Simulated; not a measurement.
**Ti₂AlC: optical-spectrum calculation**

- system: Ti₂AlC (P6₃/mmc, 8 atoms in the cell)
- method: DFT PBE, scalar-relativistic, plane waves, PAW, no spin polarisation

The structure derives from a Materials Project entry. It belongs to a series of runs on one base structure; here: independent-particle dielectric function. Figures and captions count atoms from 1; the log counts them from 0 in places.

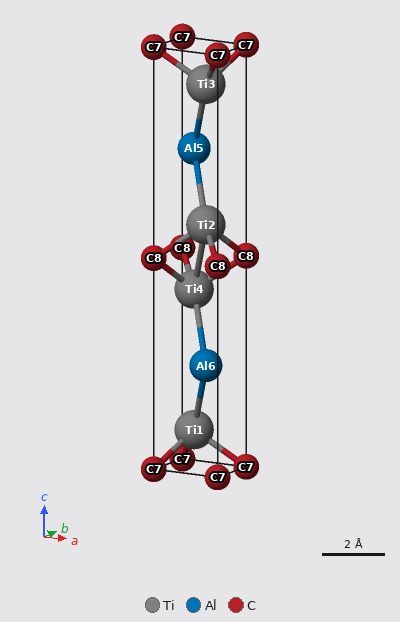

Fig. 1: The structure (ball-and-stick view of the cell of the calculation, seen slightly off an axis; atoms are numbered from 1 in the order of the input).

Summary:

- outcome: converged
- space group (tolerance 0.01 Å): P6₃/mmc (194)
- electrons treated: 62
- free energy: −11581.3919 eV
- Fermi energy: 11.431 eV
- gap on the k-point mesh: none (metallic)
- hardware: 2 threads of Arm Neoverse V2, 24 GiB of memory available, shared host
- wall time: 16 min (CPU time 25 min)
- peak memory: 5.5 GiB

Remarks:

Results for this metal are sensitive to the k-point mesh. Warnings of the run: the optical spectrum is taken on partly filled bands.

Input:
```yaml
crystal:
  lattice:
    - [3.0649906214, 0.0, 0.0]
    - [-1.5324953107, 2.6543597405, 0.0]
    - [0.0, 0.0, 13.756789459]
  atoms:
    - { symbol: Ti, position: [0.3333333333, 0.6666666667, 0.0835207921] }
    - { symbol: Ti, position: [0.6666666667, 0.3333333333, 0.5835207921] }
    - { symbol: Ti, position: [0.6666666667, 0.3333333333, 0.9164792079] }
    - { symbol: Ti, position: [0.3333333333, 0.6666666667, 0.4164792079] }
    - { symbol: Al, position: [0.3333333333, 0.6666666667, 0.75] }
    - { symbol: Al, position: [0.6666666667, 0.3333333333, 0.25] }
    - { symbol: C, position: [0.0, 0.0, 0.0] }
    - { symbol: C, position: [0.0, 0.0, 0.5] }
basis:
  ecutwfc: 420
kpoints:
  mp_grid: { grid: [12, 12, 4] }
hamiltonian:
  xc: pbe
scf:
  occupations: { method: fermi_dirac, width: 0.15 }
  n_extra_bands: 32
output:
  eigenvalues: true
  optics: { e_range: [0, 14], sigma: 0.1, nscf_kmesh: { grid: [24, 24, 6] } }
checkpoint:
  read: start.run
  write: ck
  compress: false
  write_wavefunctions: false
  write_every: 100000
```

Launched with:
```bash
dft run input.yaml --threads 2 --pin off --max-ram 7168MiB --backend cpu --events-out ev --progress --plain --runs-dir out
```

The program's output:
```
Warning: checkpoint.read: basis.xc_grid differs: saved 2, current 1 (points along each axis for each point of the dense box; where the key is left out runs that use forces, runs that use the stress, dielectric runs by a finite field, finite-displacement phonons, runs of phonons.displacement_patterns under a GGA or a meta-GGA, phonons by method: dfpt, dielectric runs by the response, runs on support functions, runs on PAW files under a meta-GGA or a hybrid on one, runs at kind: all_electron or under a hybrid on a GGA, runs under a text's formulas of a gradient, and runs on PAW files that evaluate rPW86 or Becke's exchange or LYP's correlation can take a finer level, which can go by the root key accuracy; a number is taken as typed: the saved number, typed, holds this deck to the state's level, where the deck is accepted there); the SCF iterates at this deck's level from the saved density; a trajectory continued from that state goes on on another energy surface; basis.xc_grid: 2, typed and accepted, keeps it on the saved one
scf.n_extra_bands = 32 over 31 filled bands (N_el = 62.0): the run solves 63 bands
Engine: dft, aarch64-unknown-linux-gnu
Pseudopotentials: kind: paw
Pseudopotential: Ti, paw, valence charge 12, recommended cutoff 420 eV (normal), Ti.paw
Pseudopotential: Al, paw, valence charge 3, recommended cutoff 420 eV (normal), Al.paw
Pseudopotential: C, paw, valence charge 4, recommended cutoff 420 eV (normal), C.paw
Functional definition: PBE
  parameter kappa = 0.804
  parameter beta = 0.06672455060314922
  exchange = pbe_x(kappa = kappa, mu = beta*pi^2/3)
  correlation = pbe_c(beta = beta)
Crystal: 8 atoms, lattice volume = 111.920 Å³
Basis set: ecut = 420 eV, 2181 PW (Γ)
Bands: 63, of which v1, the nominal top of the filled ones, is band 31 counted from 1 (30 counted from 0)
Symmetry: 24 space group operations
Space group: P63/mmc (ITA 194), of the structure as read, at distance tolerance 4.8e-5 Å
k-points: 57 of 576
Non-local potential: Ti, projectors of the file, l = 0: 3, l = 1: 2, l = 2: 3, l = 3: 1
Non-local potential: Al, projectors of the file, l = 0: 2, l = 1: 2, l = 2: 1
Non-local potential: C, projectors of the file, l = 0: 2, l = 1: 2, l = 2: 1
PAW form: soft (Blöchl's): semilocal exchange-correlation on the pseudo side does not see the compensation charge
PAW one-centre angular grid: Ti, 590 points (default); XC on 64 Gauss nodes
PAW one-centre angular grid: Al, 110 points (default); XC on 64 Gauss nodes
PAW one-centre angular grid: C, 110 points (default); XC on 64 Gauss nodes
Initial density: read from a saved state, or passed on in memory by an earlier SCF of this step, an earlier step, the calling program or the single point that the run made first
Initial wavefunctions: pseudopotential atomic-orbital guess
Functional: x = pbe(κ = 0.804, μ = 0.2195149727645171), c = pbe(β = 0.06672455060314922)
iter 1 solved again at ethr=5.27e-8 eV; its pass at ethr=3.10e-3 eV (dr2=3.27e-5 eV) is discarded
SCF iter   1: F=—  HF=-11581.391922 eV  |F-HF|=—  |Δ(HF+E_count)|=         —  Δρ=1.70e-6  dr2=5.06e-9  ethr=5.27e-8  ⟨swp⟩=3.7  Hψ=22756  notcnv=0
eigensolver tolerance schedule: the retry pair's looser diagonalisation over-reported the residual by 6465.11 of it (diagonalisation noise at 0.12 of the residual, at the tolerance the schedule requests for it); recorded, not acted on — ethr = c·dr2/N_el stays at c = 1.0e-1
preconditioner: auto → Kerker (q_TF=auto, 2.473 Å⁻¹)  [metal: Δε(μ)=0.014 eV  Ē_g=9.784 eV  σ=0.150 eV  W_gap=0.02  n_scr=28 (ndim 8)  ℏωp=19.2 eV  f_vac=0.000  D(μ)=3.24/eV (n_scr^D=10)]
SCF iter   2: F=—  HF=-11581.391922 eV  |F-HF|=—  |Δ(HF+E_count)|=   5.57e-7  Δρ=1.06e-6  dr2=2.31e-9  ethr=8.15e-12  ⟨swp⟩=2.0  Hψ=5221  notcnv=0
SCF iter   3: F=—  HF=-11581.391922 eV  |F-HF|=—  |Δ(HF+E_count)|=  1.60e-10  Δρ=1.31e-7  dr2=5.11e-11  ethr=3.73e-12  ⟨swp⟩=1.0  Hψ=3582  notcnv=0
iter 4 did not close the SCF: its close was put off for the readings that it lacked (scf_convergence_deferred on its scf_iter line)
SCF iter   4: F=-11581.391922 eV  HF=-11581.391922 eV  |F-HF|=3.64e-12  |Δ(HF+E_count)|=  7.28e-12  Δρ=5.33e-8  dr2=4.20e-12  ethr=1.00e-12  ⟨swp⟩=1.0  Hψ=3589  notcnv=0
iter 5 did not close the SCF: its close was put off for the readings that it lacked (scf_convergence_deferred on its scf_iter line)
SCF iter   5: F=-11581.391922 eV  HF=-11581.391922 eV  |F-HF|=3.64e-12  |Δ(HF+E_count)|=    0.00e0  Δρ=9.45e-9  dr2=8.41e-14  ethr=1.00e-12  ⟨swp⟩=1.0  Hψ=3568  notcnv=0
iter 6 did not close the SCF: its close was put off for the readings that it lacked (scf_convergence_deferred on its scf_iter line)
SCF iter   6: F=-11581.391922 eV  HF=-11581.391922 eV  |F-HF|=1.82e-12  |Δ(HF+E_count)|=    0.00e0  Δρ=1.63e-9  dr2=2.76e-15  ethr=1.00e-12  ⟨swp⟩=1.0  Hψ=3568  notcnv=0
iter 7 did not close the SCF: its close was put off for the readings that it lacked (scf_convergence_deferred on its scf_iter line)
SCF iter   7: F=-11581.391922 eV  HF=-11581.391922 eV  |F-HF|=3.64e-12  |Δ(HF+E_count)|=    0.00e0  Δρ=3.53e-10  dr2=1.18e-16  ethr=1.00e-12  ⟨swp⟩=1.0  Hψ=3568  notcnv=0
SCF iter   8: F=-11581.391922 eV  HF=-11581.391922 eV  |F-HF|=3.64e-12  |Δ(HF+E_count)|=    0.00e0  Δρ=9.36e-11  dr2=7.30e-18  ethr=1.00e-12  ⟨swp⟩=3.4  Hψ=9573  notcnv=0
SCF 1 converged in 8 iterations: F = -11581.391922 eV  dr2 = 7.30e-18
  greatest PAW one-centre occupation: 0.999 electrons in one spin orbital (limit 2), on the Ti atom at site 2 (counted from 0), in its partial waves of l = 0
```

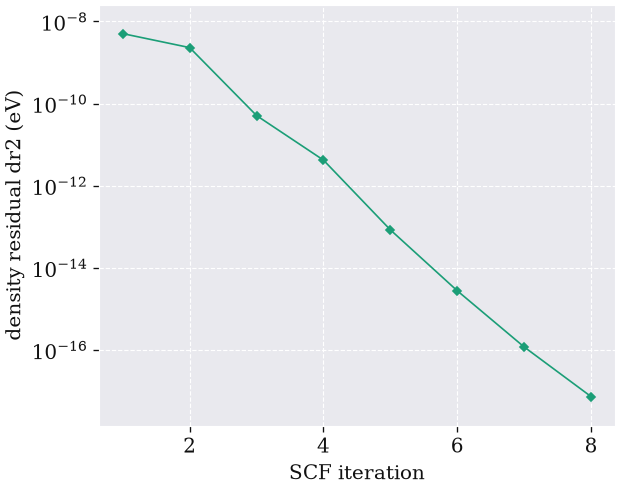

Fig. 2: Convergence of the self-consistent field: density residual dr2 against the SCF iteration. The residual falls at every step.

```
NSCF: frozen V_eff on 244 k-points
Optics k sum: 0 of 244 k-points
Optics k sum: 13 of 244 k-points
Optics k sum: 25 of 244 k-points
Optics k sum: 37 of 244 k-points
Optics k sum: 49 of 244 k-points
Optics k sum: 61 of 244 k-points
Optics k sum: 74 of 244 k-points
Optics k sum: 86 of 244 k-points
Optics k sum: 98 of 244 k-points
Optics k sum: 110 of 244 k-points
Optics k sum: 122 of 244 k-points
Optics k sum: 135 of 244 k-points
Optics k sum: 147 of 244 k-points
Optics k sum: 159 of 244 k-points
Optics k sum: 171 of 244 k-points
Optics k sum: 183 of 244 k-points
Optics k sum: 196 of 244 k-points
Optics k sum: 208 of 244 k-points
Optics k sum: 220 of 244 k-points
Optics k sum: 232 of 244 k-points
Optics k sum: 244 of 244 k-points
Optics k sum: 0 of 244 k-points
Optics k sum: 13 of 244 k-points
Optics k sum: 25 of 244 k-points
Optics k sum: 37 of 244 k-points
Optics k sum: 49 of 244 k-points
Optics k sum: 61 of 244 k-points
Optics k sum: 74 of 244 k-points
Optics k sum: 86 of 244 k-points
Optics k sum: 98 of 244 k-points
Optics k sum: 110 of 244 k-points
Optics k sum: 122 of 244 k-points
Optics k sum: 135 of 244 k-points
Optics k sum: 147 of 244 k-points
Optics k sum: 159 of 244 k-points
Optics k sum: 171 of 244 k-points
Optics k sum: 183 of 244 k-points
Optics k sum: 196 of 244 k-points
Optics k sum: 208 of 244 k-points
Optics k sum: 220 of 244 k-points
Optics k sum: 232 of 244 k-points
Optics k sum: 244 of 244 k-points
Optics k sum: 0 of 244 k-points
Optics k sum: 13 of 244 k-points
Optics k sum: 25 of 244 k-points
Optics k sum: 37 of 244 k-points
Optics k sum: 49 of 244 k-points
Optics k sum: 61 of 244 k-points
Optics k sum: 74 of 244 k-points
Optics k sum: 86 of 244 k-points
Optics k sum: 98 of 244 k-points
Optics k sum: 110 of 244 k-points
Optics k sum: 122 of 244 k-points
Optics k sum: 135 of 244 k-points
Optics k sum: 147 of 244 k-points
Optics k sum: 159 of 244 k-points
Optics k sum: 171 of 244 k-points
Optics k sum: 183 of 244 k-points
Optics k sum: 196 of 244 k-points
Optics k sum: 208 of 244 k-points
Optics k sum: 220 of 244 k-points
Optics k sum: 232 of 244 k-points
Optics k sum: 244 of 244 k-points
SCF converged after 8 iterations
Free energy (F): -11581.391922 eV
Harris-Foulkes:  -11581.391922 eV  (|F-HF|=3.64e-12)
Internal energy: -11581.141080 eV  (E = F + TS)
E sigma→0 (E₀):  -11581.266501 eV
Entropy (-TS):   -0.250842 eV (-31.355 meV/atom)
Fermi energy:    11.431344 eV
--- Per-component energies (eV) ---
  E_band       = -640.221957
  E_kinetic    = 1315.599905
  E_local      = -5573.671601  (includes V_loc(G=0)·N_el)
  E_nonlocal   = 100.598517
  E_hartree    = 2443.678708
  E_xc         = -569.433659
  E_vxc        = -670.269309  (∫ρ·V_xc dr)
  E_paw        = -5320.740301  (= ΣΔE_a)
  E_vpaw       = -699.837407  (= ΣTr[D̂ρ^β])
  E_aug_tail   = 0.000522  (compensation charges beyond the density's cutoff)
  E_ewald      = -3977.173172
  E_smearing   = -0.250842  (= −TS)
  E_closure    = 0.000000  (closes the sum)
  Σ components = -11581.391922   (vs F -11581.391922, Δ=0.00e0)
--- Band table (eV; the first three rows and the last of 57) ---
  k-point 0: bands = ["-45.1278", "-45.1278", "-45.0581", "-45.0580", "-21.6517", "-21.6496", "-21.2737", "-21.2714", "-21.1889", "-21.1889", "-21.1888", "-21.1888", "-21.1402", "-21.1402", "-21.1402", "-21.1402", "0.2155", "0.2900", "3.5403", "4.0026", "6.0895", "7.0222", "9.1228", "9.1336", "9.1336", "9.1370", "9.1370", "10.0603", "11.8028", "12.1161", "12.3253", "12.3253", "12.3441", "12.3441", "13.2140", "13.2140", "13.2591", "13.2591", "14.0379", "14.0379", "14.0942", "14.0942", "15.4778", "15.7290", "16.3012", "17.3811", "17.6677", "17.6677", "17.7886", "17.7886", "19.9990", "21.6628", "22.4523", "22.4523", "22.6684", "22.6684", "23.2759", "23.2759", "23.6102", "23.6102", "24.2346", "25.1778", "25.3413"]
  k-point 1: bands = ["-45.1278", "-45.1278", "-45.0580", "-45.0580", "-21.6514", "-21.6499", "-21.2734", "-21.2718", "-21.1889", "-21.1889", "-21.1888", "-21.1888", "-21.1402", "-21.1402", "-21.1402", "-21.1402", "0.2260", "0.2786", "3.5980", "3.9212", "6.2220", "6.8693", "9.1341", "9.1341", "9.1365", "9.1365", "9.2762", "9.9266", "11.8634", "12.0809", "12.3280", "12.3280", "12.3413", "12.3413", "13.2203", "13.2203", "13.2522", "13.2522", "14.0464", "14.0464", "14.0862", "14.0862", "15.5004", "15.6643", "16.4591", "17.1947", "17.6849", "17.6849", "17.7704", "17.7704", "20.2551", "21.4020", "22.4872", "22.4872", "22.6401", "22.6401", "23.3151", "23.3151", "23.5500", "23.5500", "24.3619", "24.9282", "25.6070"]
  k-point 2: bands = ["-45.1278", "-45.1278", "-45.0580", "-45.0580", "-21.6507", "-21.6507", "-21.2726", "-21.2726", "-21.1888", "-21.1888", "-21.1888", "-21.1888", "-21.1402", "-21.1402", "-21.1402", "-21.1402", "0.2518", "0.2518", "3.7483", "3.7483", "6.5369", "6.5369", "9.1354", "9.1354", "9.1354", "9.1354", "9.6101", "9.6101", "11.9840", "11.9840", "12.3346", "12.3346", "12.3346", "12.3346", "13.2360", "13.2360", "13.2360", "13.2360", "14.0666", "14.0666", "14.0666", "14.0666", "15.5665", "15.5665", "16.8114", "16.8114", "17.7274", "17.7274", "17.7274", "17.7274", "20.8263", "20.8263", "22.5671", "22.5671", "22.5671", "22.5671", "23.4222", "23.4222", "23.4222", "23.4222", "24.6274", "24.6274", "25.9476"]
  k-point 56: bands = ["-45.0404", "-45.0404", "-45.0404", "-45.0404", "-21.5125", "-21.5125", "-21.5120", "-21.5120", "-21.5023", "-21.5023", "-21.3460", "-21.3460", "-21.2764", "-21.2764", "-21.2759", "-21.2759", "1.8194", "1.8194", "7.6073", "7.6073", "7.6564", "7.6564", "8.7019", "8.7019", "9.1775", "9.1775", "9.8888", "9.8888", "10.2047", "10.2047", "10.7164", "10.7164", "11.7790", "11.7790", "13.1711", "13.1711", "13.8196", "13.8196", "14.1766", "14.1766", "14.3017", "14.3017", "14.9503", "14.9503", "16.1417", "16.1417", "16.1714", "16.1714", "17.0560", "17.0560", "17.6098", "17.6098", "18.4492", "18.4492", "19.8144", "19.8144", "21.8383", "21.8383", "23.1923", "23.1923", "24.2465", "24.2465", "24.9725"]
```

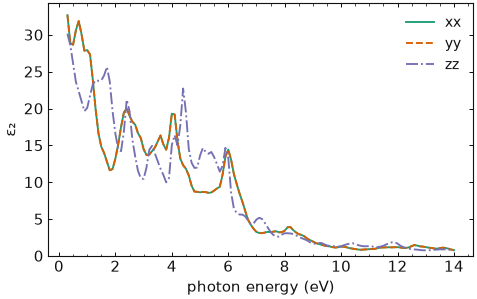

Fig. 3: Imaginary part of the dielectric function from interband transitions of independent particles. Its largest value, about 32 on average over the axes, is at 0.3 eV.

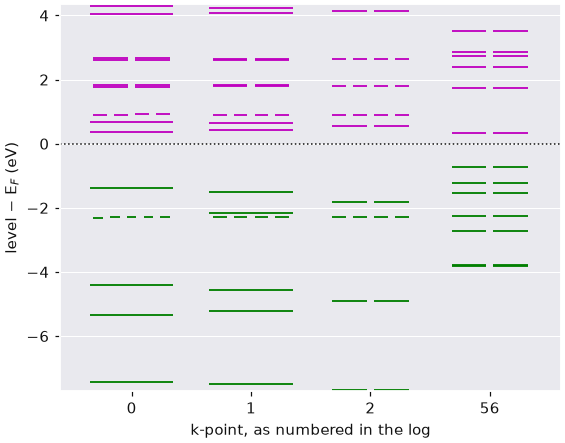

Fig. 4: Kohn–Sham levels near the Fermi level (dotted) at the few k-points that the log prints; levels within 0.02 eV of each other stand side by side. The system is metallic on the full mesh.
